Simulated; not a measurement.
# Band extrema and thermoelectric coefficients of ZrO2

Wanted: the gap, valleys, effective masses and constant-relaxation-time transport of ZrO2.

Method: DFT PBEsol, scalar-relativistic, plane waves, PAW; PAW set soft_1.

## Step 1: The structure

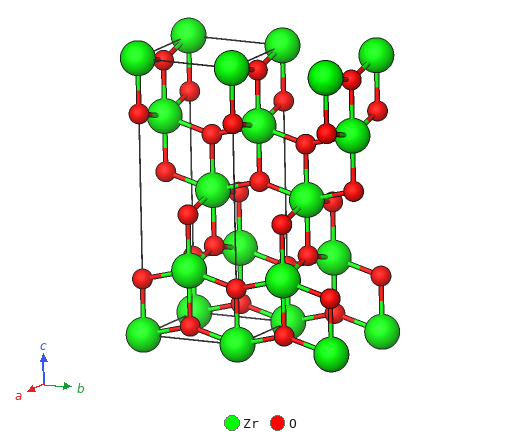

Start, viewed slightly off an axis; zirconium green, oxygen red. 1×2×1 cells are drawn. This picture shows the conventional cell, with its axes. Some periodic images of atoms are drawn too.

## Step 2: A first look on a coarse mesh

A cheap first run: it tells metal from semiconductor and sets the mesh and the occupations of what follows.

input.yaml reads:

```yaml
crystal:
  lattice:
    - [-2.0076021864, 2.0076021864, 5.3458867283]
    - [2.0076021864, -2.0076021864, 5.3458867283]
    - [2.0076021864, 2.0076021864, -5.3458867283]
  atoms:
    - { symbol: Zr, position: [0.0, 0.0, 0.0] }
    - { symbol: Zr, position: [0.75, 0.25, 0.5] }
    - { symbol: O, position: [0.79839247, 0.79839247, 0.0] }
    - { symbol: O, position: [0.20160753, 0.20160753, 0.0] }
    - { symbol: O, position: [0.95160753, 0.45160753, 0.5] }
    - { symbol: O, position: [0.54839247, 0.04839247, 0.5] }
kpoints:
  mp_grid: { grid: [6, 6, 6] }
hamiltonian:
  xc: pbesol
  pseudopotentials: { kind: paw, paw: { folder: soft_1 }, xc_functional: pbe }
scf:
  occupations: { method: gaussian, width: 0.1 }
output:
  forces: true
  stress: true
  eigenvalues: true
basis:
  ecutwfc: 600.0
```

Run with:

```sh
dft run input.yaml --threads 4 --pin off --max-ram 16384MiB --backend cpu --events-out ev --progress --plain --runs-dir out
```

Numbers of over 12 decimals in the logs are rounded to 6 here.

What it wrote:

```text
basis.fft_grid_basis auto: the FFT boxes are laid along the combinations [[1, 0, 1], [0, 1, 1], [0, 0, 1]] of the cell's own vectors, 4.015, 4.015 and 6.053 Å long. The dense box has 36×36×50 points. Along the cell's own vectors, as sized, it would have 50×50×50, 1.93 times as many. Of the 16 symmetry operations that the crystal satisfies within crystal.symmetry.tolerance (time reversal apart; of a slab, those that k [...]
Engine: dft, x86_64-unknown-linux-gnu
Pseudopotentials: kind: paw
Pseudopotential: Zr, paw, valence charge 12, recommended cutoff 420 eV (normal), soft_1/Zr.paw
Pseudopotential: O, paw, valence charge 6, recommended cutoff 420 eV (normal), soft_1/O.paw
Functional definition: PBEsol
  exchange = pbesol_x
  correlation = pbesol_c
Crystal: 6 atoms, lattice volume = 86.186 Å³
Basis set: ecut = 600 eV, 2841 PW (Γ), FFT grids on a1+a3, a2+a3, a3, exchange–correlation on 72×72×100 points (8 copies of the dense FFT grid, shifted against one another)
Bands: 30, of which v1, the nominal top of the filled ones, is band 24 counted from 1 (23 counted from 0)
Symmetry: 16 space group operations
Space group: I41/amd (ITA 141), of the structure as read, at distance tolerance 4.4e-5 Å
k-points: 30 of 216
Non-local potential: Zr, projectors of the file, l = 0: 3, l = 1: 2, l = 2: 2, l = 3: 1
Non-local potential: O, projectors of the file, l = 0: 2, l = 1: 2, l = 2: 1
PAW form: soft (Blöchl's): semilocal exchange-correlation on the pseudo side does not see the compensation charge
PAW frozen core: Zr, regenerated for the run's functional, and the local potential with it (the file was generated under x = pbe(κ = 0.804, μ = 0.219515), c = pbe(β = 0.066725))
PAW frozen core: O, regenerated for the run's functional, and the local potential with it (the file was generated under x = pbe(κ = 0.804, μ = 0.219515), c = pbe(β = 0.066725))
PAW one-centre angular grid: Zr, 590 points (default); XC on 64 Gauss nodes
PAW one-centre angular grid: O, 110 points (default); XC on 64 Gauss nodes
Initial density: superposition of atomic densities (chi_scale 0.1, normalization cell, long waves kept (reshape's long-wave potential 0.00 eV rms))
Initial wavefunctions: pseudopotential atomic-orbital guess
Functional: x = pbesol(κ = 0.804, μ = 0.123457), c = pbesol(β = 0.046)
SCF iter   1: F=—  HF=-10511.807744 eV  |F-HF|=—  |Δ(HF+E_count)|=         —  Δρ=4.98e-2  dr2=2.44e0  ethr=3.10e-3  ⟨swp⟩=5.6  Hψ=3729  notcnv=0
preconditioner: auto → Resta (q_TF=auto, 2.475 Å⁻¹)  ε∞=3.6  [insulator: Δε(μ)=3.756 eV  Ē_g=16.516 eV  σ=0.100 eV  W_gap=1.00  n_scr=24 (ndim 8)  ℏωp=26.5 eV  f_vac=0.000  D(μ)=0.00/eV (n_scr^D=0)  ε∞_Penn≈3.6]
SCF iter   2: F=—  HF=-10511.445162 eV  |F-HF|=—  |Δ(HF+E_count)|=   3.63e-1  Δρ=2.95e-2  dr2=7.94e-1  ethr=3.10e-3  ⟨swp⟩=3.0  Hψ=1727  notcnv=0  defer=53
SCF iter   3: F=—  HF=-10511.348493 eV  |F-HF|=—  |Δ(HF+E_count)|=   9.67e-2  Δρ=1.75e-2  dr2=2.78e-1  ethr=1.65e-3  ⟨swp⟩=2.3  Hψ=1355  notcnv=0  defer=53
SCF iter   4: F=—  HF=-10511.293912 eV  |F-HF|=—  |Δ(HF+E_count)|=   5.46e-2  Δρ=3.62e-3  dr2=9.58e-3  ethr=5.80e-4  ⟨swp⟩=2.0  Hψ=1602  notcnv=0  defer=52
SCF iter   5: F=—  HF=-10511.302594 eV  |F-HF|=—  |Δ(HF+E_count)|=   8.68e-3  Δρ=6.04e-4  dr2=4.55e-4  ethr=2.00e-5  ⟨swp⟩=2.3  Hψ=1379  notcnv=0  defer=22
automatic band count: iteration 5 solves 29 bands in place of 30: the levels show a gap, and the empty bands left out lie too high to hold charge; the band table lists the bands solved (type scf.n_extra_bands for more)
SCF iter   6: F=—  HF=-10511.303367 eV  |F-HF|=—  |Δ(HF+E_count)|=   7.73e-4  Δρ=1.35e-4  dr2=1.15e-5  ethr=9.49e-7  ⟨swp⟩=2.2  Hψ=1364  notcnv=0  defer=22
SCF iter   7: F=—  HF=-10511.303395 eV  |F-HF|=—  |Δ(HF+E_count)|=   2.82e-5  Δρ=2.31e-5  dr2=3.42e-7  ethr=2.40e-8  ⟨swp⟩=2.1  Hψ=1555  notcnv=0  defer=22
SCF iter   8: F=-10511.303396 eV  HF=-10511.303396 eV  |F-HF|=1.43e-8  |Δ(HF+E_count)|=   9.56e-7  Δρ=3.84e-6  dr2=1.19e-8  ethr=2.08e-10  ⟨swp⟩=9.9  Hψ=4242  notcnv=0
SCF 1 converged in 8 iterations: F = -10511.303396 eV  dr2 = 1.19e-8
  greatest PAW one-centre occupation: 0.996 electrons in one spin orbital (limit 2), on the Zr atom at site 1 (counted from 0), in its partial waves of l = 0
SCF converged after 8 iterations
Free energy (F): -10511.303396 eV
Harris-Foulkes:  -10511.303396 eV  (|F-HF|=1.43e-8)
Internal energy: -10511.303396 eV  (E = F + TS)
E sigma→0 (E₀):  -10511.303396 eV
Fermi energy:    8.641378 eV
--- Per-component energies (eV) ---
  E_band       = -334.856159
  E_kinetic    = 1304.876981
  E_local      = -3242.094277  (includes V_loc(G=0)·N_el)
  E_nonlocal   = 357.726752
  E_hartree    = 1168.041556
  E_xc         = -591.527304
  E_vxc        = -729.334576  (∫ρ·V_xc dr)
  E_paw        = -6446.007954  (= ΣΔE_a)
  E_vpaw       = -362.115895  (= ΣTr[D̂ρ^β])
  E_aug_tail   = 0.000759  (compensation charges beyond the density's cutoff)
  E_ewald      = -3062.792502
  E_core_change = 0.472594  (= ΣΔE_core)
  E_smearing   = -0.000000  (= −TS)
  E_closure    = -0.000000  (closes the sum)
  Σ components = -10511.303396   (vs F -10511.303396, Δ=0.00e0)
--- Forces (eV/Å), atoms counted from 1 ---
  atom   1  Zr     0.00000000     0.00000000     0.00000000
  atom   2  Zr    -0.00000000     0.00000000     0.00000000
  atom   3  O      0.00000000    -0.00000000     0.07866627
  atom   4  O      0.00000000    -0.00000000    -0.07866627
  atom   5  O      0.00000000    -0.00000000    -0.07866627
  atom   6  O      0.00000000    -0.00000000     0.07866627
  max |Σ_I F_I| component: 2.78e-17 eV/Å
--- Stress (GPa, compression-positive) ---
       -2.225870       0.000000       0.000000
        0.000000      -2.225870       0.000000
        0.000000       0.000000      -2.599872
  P = ⅓ Tr σ = -2.3505 GPa (-23.505 kbar)
--- Band table (eV; the first three rows and the last of 30) ---
  k-point 0: bands = [... 20 lower, 6.4086, 6.4086, 6.4198, 6.4198, 10.5768, 11.6663, 12.2822, 13.0500, ... 1 higher]
  k-point 1: bands = [... 20 lower, 5.8016, 5.8892, 6.2533, 6.5973, 11.4979, 11.7617, 12.3320, 12.5720, ... 1 higher]
  k-point 2: bands = [... 20 lower, 5.3912, 6.2496, 6.2566, 6.6645, 11.6688, 11.9142, 12.3258, 12.3262, ... 1 higher]
  k-point 29: bands = [... 20 lower, 6.0905, 6.0905, 6.7041, 6.7041, 11.0767, 11.0767, 13.0080, 13.0080, ... 1 higher]
```

Wall time 7.8 s (4 threads of Intel Xeon Platinum 8259CL at 2.50GHz (Skylake/Cascade Lake), shared host); peak memory 0.54 GiB; 16 s of CPU time.

Reading the cycles: dr2 is the Hartree energy of the density residual (eV), the measure of convergence; HF is the Harris–Foulkes estimate of the energy, which meets the free energy F at convergence.

This step gave:

| Quantity | Value |
| --- | --- |
| free energy | -10511.3034 eV |
| pressure | -2.351 GPa |
| energy per atom | -1751.8839 eV |
| volume per atom | 14.36 Å³/atom |
| VBM k | -0.5, -0.5, -0.5 |
| CBM k | 0, 0, 0 |
| gap on the ground-state mesh | 3.873 eV |
| direct gap on the ground-state mesh | 4.085 eV |

Force by atom:

| atom | x (eV/Å) | y (eV/Å) | z (eV/Å) | size |
| --- | --- | --- | --- | --- |
| Zr1 | 0.0000 | 0.0000 | 0.0000 | 0.0000 |
| Zr2 | 0.0000 | 0.0000 | 0.0000 | 0.0000 |
| O3 | 0.0000 | 0.0000 | 0.0787 | 0.0787 |
| O4 | 0.0000 | 0.0000 | -0.0787 | 0.0787 |
| O5 | 0.0000 | 0.0000 | -0.0787 | 0.0787 |
| O6 | 0.0000 | 0.0000 | 0.0787 | 0.0787 |

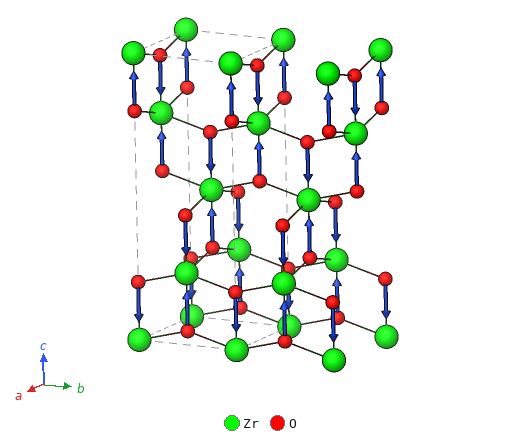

Force as arrows, the longest 0.0787 eV/Å. 1×2×1 conventional cells are drawn. Some periodic images of atoms are drawn too.

The cell starts stretched (-2.4 GPa), and the mesh shows a gap of 3.87 eV.

## Step 3: Relaxation

Gaps and masses hang on the geometry, which is therefore relaxed at this level first.

Changes to input.yaml since step 2:

```diff
@@ -13,3 +13,3 @@
 kpoints:
-  mp_grid: { grid: [6, 6, 6] }
+  mp_grid: { grid: [8, 8, 8] }
 hamiltonian:
@@ -18,3 +18,3 @@
 scf:
-  occupations: { method: gaussian, width: 0.1 }
+  occupations: { method: gaussian, width: 0.02 }
 output:
@@ -23,3 +23,12 @@
   eigenvalues: true
+  write_density: true
+  write_potential: true
+  elf: true
+  volumetric_format: npy
 basis:
   ecutwfc: 600.0
+relax:
+  adjacent_minimum: "off"
+  f_tol: 0.005
+  max_steps: 80
+  cell: { stress_tol: 0.05 }
```

What it wrote:

```text
[...]
Crystal: 6 atoms, lattice volume = 86.186 Å³
Basis set: ecut = 600 eV, 2841 PW (Γ), exchange–correlation on 100×100×100 points (8 copies of the dense FFT grid, shifted against one another)
Bands: 30, of which v1, the nominal top of the filled ones, is band 24 counted from 1 (23 counted from 0)
Symmetry: 16 space group operations
[...]
k-points: 59 of 512
[...]
SCF iter   1: F=—  HF=-10511.807735 eV  |F-HF|=—  |Δ(HF+E_count)|=         —  Δρ=4.98e-2  dr2=2.44e0  ethr=3.10e-3  ⟨swp⟩=5.8  Hψ=7589  notcnv=0
[...]
SCF iter   8: F=-10511.303268 eV  HF=-10511.303268 eV  |F-HF|=1.48e-8  |Δ(HF+E_count)|=   7.79e-7  Δρ=3.56e-6  dr2=1.11e-8  ethr=2.08e-10  ⟨swp⟩=15.0  Hψ=13292  notcnv=0
SCF 1 converged in 8 iterations: F = -10511.303268 eV  dr2 = 1.11e-8
[...]
relax step   1: F+E_penalty+E_count = -10511.30326837 eV  Δ(F+E_penalty+E_count) = +0.000e0 eV  max|allowed force component| = 7.882e-2 eV/Å  Δτ_max = 0.0000 Å  P = -2.350 GPa  Ω = 86.186 Å³  (8 SCF iters, dr2 threshold 1.00e-7 eV, accepted)
Crystal: 6 atoms, lattice volume = 84.980 Å³
Basis set: ecut = 600 eV, 2797 PW (Γ), exchange–correlation on 100×100×100 points (8 copies of the dense FFT grid, shifted against one another)
[...]
iter 1 solved again at ethr=7.93e-6 eV; its pass at ethr=3.10e-3 eV (dr2=3.81e-3 eV) is discarded
[...]
SCF iter   5: F=-10511.311236 eV  HF=-10511.311235 eV  |F-HF|=9.86e-7  |Δ(HF+E_count)|=   1.29e-5  Δρ=2.22e-5  dr2=3.81e-7  ethr=1.25e-9  ⟨swp⟩=9.2  Hψ=14344  notcnv=0
SCF 2 converged in 5 iterations: F = -10511.311236 eV  dr2 = 3.81e-7
relax step   2: F+E_penalty+E_count = -10511.31123554 eV  Δ(F+E_penalty+E_count) = -7.967e-3 eV  max|allowed force component| = 6.025e-3 eV/Å  Δτ_max = 0.0020 Å  P = +0.369 GPa  Ω = 84.980 Å³  energy of the carried Pulay correction = +8.015e-5 eV  (5 SCF iters, dr2 threshold 6.00e-7 eV, accepted)
Crystal: 6 atoms, lattice volume = 85.152 Å³
[...]
SCF iter   4: F=-10511.311420 eV  HF=-10511.311420 eV  |F-HF|=1.13e-7  |Δ(HF+E_count)|=   7.56e-7  Δρ=1.38e-5  dr2=1.90e-7  ethr=9.77e-10  ⟨swp⟩=7.1  Hψ=12427  notcnv=0
SCF 3 converged in 4 iterations: F = -10511.311420 eV  dr2 = 1.90e-7
relax step   3: F+E_penalty+E_count = -10511.31142036 eV  Δ(F+E_penalty+E_count) = -1.848e-4 eV  max|allowed force component| = 5.974e-4 eV/Å  Δτ_max = 0.0007 Å  P = -0.011 GPa  Ω = 85.152 Å³  energy of the carried Pulay correction = +6.864e-5 eV  (4 SCF iters, dr2 threshold 4.69e-7 eV, accepted)
[...]
SCF iter   5: F=-10511.311352 eV  HF=-10511.311352 eV  |F-HF|=1.11e-10  |Δ(HF+E_count)|=   2.18e-9  Δρ=3.46e-7  dr2=5.40e-11  ethr=1.00e-12  ⟨swp⟩=5.0  Hψ=9551  notcnv=0
SCF 4 converged in 5 iterations: F = -10511.311352 eV  dr2 = 5.40e-11
relax step   4: F+E_penalty+E_count = -10511.31135186 eV  Δ(F+E_penalty+E_count) = +6.849e-5 eV  max|allowed force component| = 5.563e-4 eV/Å  Δτ_max = 0.0000 Å  P = -0.011 GPa  Ω = 85.152 Å³  stress off target by 2.26e-2 GPa  SCF on the basis re-selected at this cell (its energy is not comparable with the rows above)  (5 SCF iters)
basis re-selected at this cell: Δ(F+E_penalty+E_count) = +6.849e-5 eV, ΔP = -0.000 GPa vs the last step (what re-selecting the basis moved, of the pressure what is left beyond the Pulay correction that the steps carried, after the strain that the cell walked since its last selection, with what the two solves' SCF thresholds leave and, on support functions, any second-order correction that the steps lacked; it is no m [...]
SCF converged after 5 iterations
Free energy (F): -10511.311352 eV
[...]
Internal energy: -10511.311352 eV  (E = F + TS)
E sigma→0 (E₀):  -10511.311352 eV
Fermi energy:    8.807993 eV
[...]
--- Forces (eV/Å), atoms counted from 1 ---
  atom   1  Zr     0.00000000     0.00000000     0.00000000
  atom   2  Zr    -0.00000000    -0.00000000     0.00000000
  atom   3  O      0.00000000     0.00000000    -0.00055627
  atom   4  O      0.00000000    -0.00000000     0.00055627
  atom   5  O      0.00000000    -0.00000000     0.00055627
  atom   6  O      0.00000000    -0.00000000    -0.00055627
  max |Σ_I F_I| component: 1.08e-18 eV/Å
--- Stress (GPa, compression-positive) ---
       -0.022610       0.000000      -0.000000
        0.000000      -0.022610      -0.000000
        0.000000       0.000000       0.012970
  P = ⅓ Tr σ = -0.0108 GPa (-0.108 kbar)
--- Band table (eV; the first three rows and the last of 59) ---
  k-point 0: bands = [... 20 lower, 6.5512, 6.5512, 6.5825, 6.5825, 10.7597, 11.8725, 12.4624, 13.2891, ... 2 higher]
  k-point 1: bands = [... 20 lower, 6.2130, 6.2791, 6.3020, 6.6737, 11.3339, 11.9692, 12.8611, 12.9403, ... 2 higher]
  k-point 2: bands = [... 20 lower, 5.7609, 6.0823, 6.5444, 6.7717, 11.8866, 12.1809, 12.4907, 12.6152, ... 2 higher]
  k-point 58: bands = [... 20 lower, 6.2397, 6.2397, 6.8562, 6.8562, 11.2696, 11.2696, 13.2569, 13.2569, ... 2 higher]
--- Relaxed structure (3 steps of the walk, 3 accepted, 1 SCFs on fresh bases) ---
  F+E_penalty+E_count = -10511.31135186 eV   max|allowed force component| = 5.563e-4 eV/Å   (the final SCF, on the basis selected at the relaxed cell)
  cell:  # Å, volume = 85.1521 Å³
    - [-1.999300, 1.999300, 5.325735]
    - [1.999300, -1.999300, 5.325735]
    - [1.999300, 1.999300, -5.325735]
  atoms:
    - { symbol: Zr, position: [0, 0, 0] }
    - { symbol: Zr, position: [0.750000, 0.250000, 0.500000] }
    - { symbol: O, position: [0.798637, 0.798637, 0] }
    - { symbol: O, position: [0.201363, 0.201363, 0] }
    - { symbol: O, position: [0.951363, 0.451363, 0.5] }
    - { symbol: O, position: [0.548637, 0.048637, 0.5] }
```

The job ended after 23 s (4 threads; peak memory 0.7 GiB; 86 s of CPU time).

Step by step:

| step | energy less that of the first step (eV) | largest force component (eV/Å) | pressure (GPa) | volume (Å³) |
| --- | --- | --- | --- | --- |
| 1 | 0.0000 | 0.0788 | -2.35 | 86.19 |
| 2 | -0.0080 | 0.0060 | 0.37 | 84.98 |
| 3 | -0.0082 | 0.0006 | -0.01 | 85.15 |
| 4* | -0.0081 | 0.0006 | -0.01 | 85.15 |

Relaxation steps marked * repeat the geometry before them on a plane-wave basis chosen anew for their cell, so energy and pressure can jump there.

The run keeps the 16 symmetry operations that it works with, so distortions that break them were not tested.

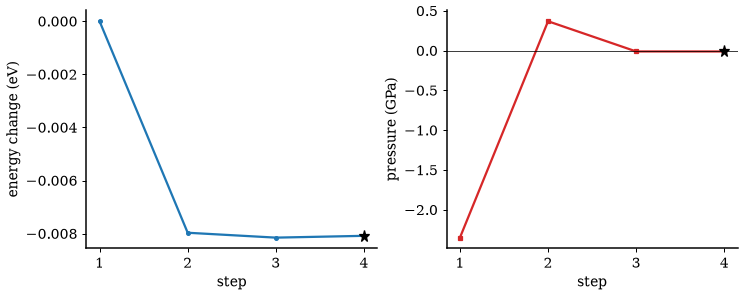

Energy and pressure along the relaxation. Stars mark steps on a basis chosen anew.

| conventional cell, symmetrised | before | after | change |
| --- | --- | --- | --- |
| a (Å) | 4.015 | 3.999 | -0.4 % |
| b (Å) | 4.015 | 3.999 | -0.4 % |
| c (Å) | 10.692 | 10.651 | -0.4 % |
| volume (Å³/atom) | 14.36 | 14.19 | -1.2 % |

Final coordinates:

```cif
data_structure
_symmetry_space_group_name_H-M 'P 1'
_symmetry_Int_Tables_number 1
_cell_length_a 6.0297
_cell_length_b 6.0297
_cell_length_c 6.0297
_cell_angle_alpha 141.271
_cell_angle_beta 141.271
_cell_angle_gamma 55.928
_cell_volume 85.15
loop_
_atom_site_label
_atom_site_type_symbol
_atom_site_fract_x
_atom_site_fract_y
_atom_site_fract_z
_atom_site_occupancy
Zr1 Zr 0.00000 0.00000 0.00000 1
Zr2 Zr 0.75000 0.25000 0.50000 1
O3 O 0.79864 0.79864 0.00000 1
O4 O 0.20136 0.20136 0.00000 1
O5 O 0.95136 0.45136 0.50000 1
O6 O 0.54864 0.04864 0.50000 1
```

This step gave:

```yaml
free_energy: -10511.3114 eV
pressure: -0.01075 GPa
energy_per_atom: -1751.8852 eV
volume_per_atom: 14.19 Å³/atom
gap_on_the_ground_state_mesh: 3.903 eV
direct_gap_on_the_ground_state_mesh: 4.122 eV
```

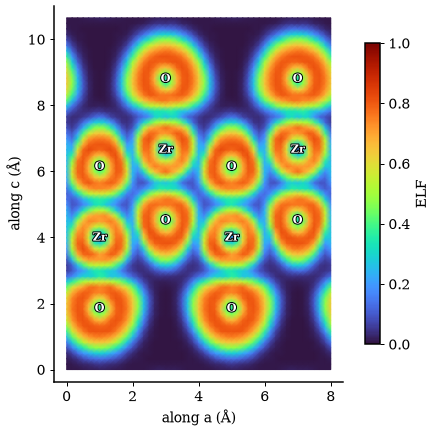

ELF in the ac plane of the conventional cell at fractional y = 0.000, with atoms of Zr and O within 0.2 Å of it. It is the smooth field of the valence electrons, not physical close to the nuclei. The map starts off the cell's origin, so that atoms lie inside it.

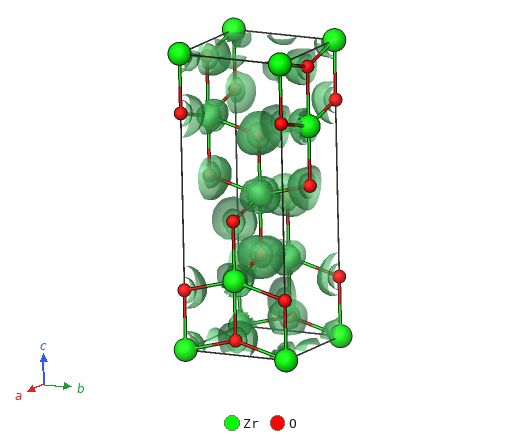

Surface of ELF = 0.75.

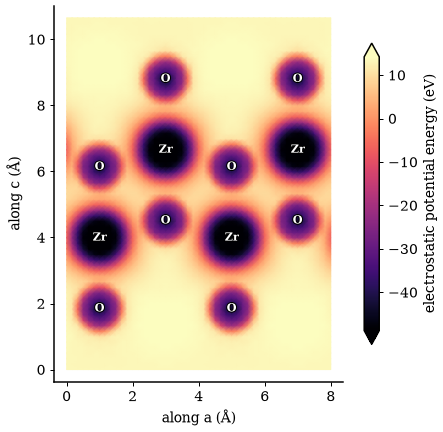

Electrostatic potential energy in the ac plane of the conventional cell at fractional y = 0.000, with atoms of Zr and O within 0.2 Å of it. With pseudopotentials it is smooth inside the atoms' cores, unlike the true potential. The map starts off the cell's origin, so that atoms lie inside it.

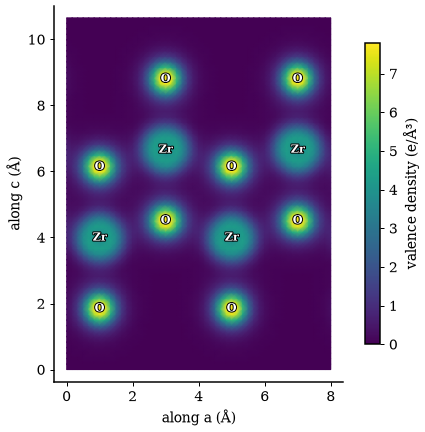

Valence density in the ac plane of the conventional cell at fractional y = 0.000, with atoms of Zr and O within 0.2 Å of it. It is the smooth field of the valence electrons, not physical close to the nuclei. The map starts off the cell's origin, so that atoms lie inside it.

The cell shrank by 1.2 % in volume.

## Step 4: Tight relaxation

The runs that follow take small differences, which need a base closer to rest than an ordinary relaxation gives.

input.yaml reads:

```yaml
crystal:
  lattice:
    - [-1.9993002352, 1.9993002352, 5.3257349486]
    - [1.9993002352, -1.9993002352, 5.3257349486]
    - [1.9993002352, 1.9993002352, -5.3257349486]
  atoms:
    - { symbol: Zr, position: [0.0, 0.0, 0.0] }
    - { symbol: Zr, position: [0.75, 0.25, 0.5] }
    - { symbol: O, position: [0.798637419, 0.798637419, 0.0] }
    - { symbol: O, position: [0.201362581, 0.201362581, 0.0] }
    - { symbol: O, position: [0.951362581, 0.451362581, 0.5] }
    - { symbol: O, position: [0.548637419, 0.048637419, 0.5] }
kpoints:
  mp_grid: { grid: [8, 8, 8] }
hamiltonian:
  xc: pbesol
  pseudopotentials: { kind: paw, paw: { folder: soft_1 }, xc_functional: pbe }
scf:
  occupations: { method: fixed }
output:
  forces: true
  stress: true
  eigenvalues: true
basis:
  ecutwfc: 600.0
relax:
  adjacent_minimum: "off"
  f_tol: 0.001
  max_steps: 60
  cell: { stress_tol: 0.01 }
```

What it wrote:

```text
[...]
Crystal: 6 atoms, lattice volume = 85.152 Å³
Basis set: ecut = 600 eV, 2797 PW (Γ), FFT grids on a1+a3, a2+a3, a3, exchange–correlation on 64×64×100 points (8 copies of the dense FFT grid, shifted against one another)
Bands: 30, of which v1, the nominal top of the filled ones, is band 24 counted from 1 (23 counted from 0)
Symmetry: 16 space group operations
[...]
cell:  # Å, volume = 85.1508 Å³
    - [-1.999084, 1.999084, 5.326805]
    - [1.999084, -1.999084, 5.326805]
    - [1.999084, 1.999084, -5.326805]
  atoms:
    - { symbol: Zr, position: [0, 0, 0] }
    - { symbol: Zr, position: [0.75, 0.250000, 0.500000] }
    - { symbol: O, position: [0.798657, 0.798657, 0] }
    - { symbol: O, position: [0.201343, 0.201343, 0] }
    - { symbol: O, position: [0.951343, 0.451343, 0.500000] }
    - { symbol: O, position: [0.548657, 0.048657, 0.5] }
[key lines of the parts left out:]
SCF converged after 5 iterations
Free energy (F): -10511.311354 eV
Fermi energy:    6.856333 eV
P = ⅓ Tr σ = -0.0041 GPa (-0.041 kbar)
```

The job ended after 21 s (4 threads; peak memory 0.63 GiB; 78 s of CPU time).

Little changed from the start: no atom moved by 0.005 Å and no cell edge by 0.1 %.

This step gave:

```
pressure                            : -0.004101 GPa
gap on the ground-state mesh        : 3.905 eV
direct gap on the ground-state mesh : 4.123 eV
```

(Continued in part 2 of 3.)

[Launcher and loader lines and one remark on files are left out of these logs.]

[Logs are printed without paths, hosts, clocks, repeated set-up lines and the standing remarks that a program may print on its own settings, such as how far it seeks lower states.]

[Hosts, paths, dates, database ids (printed as entryN), source tags and the programs' standing remarks are cut or masked in the printed files.]
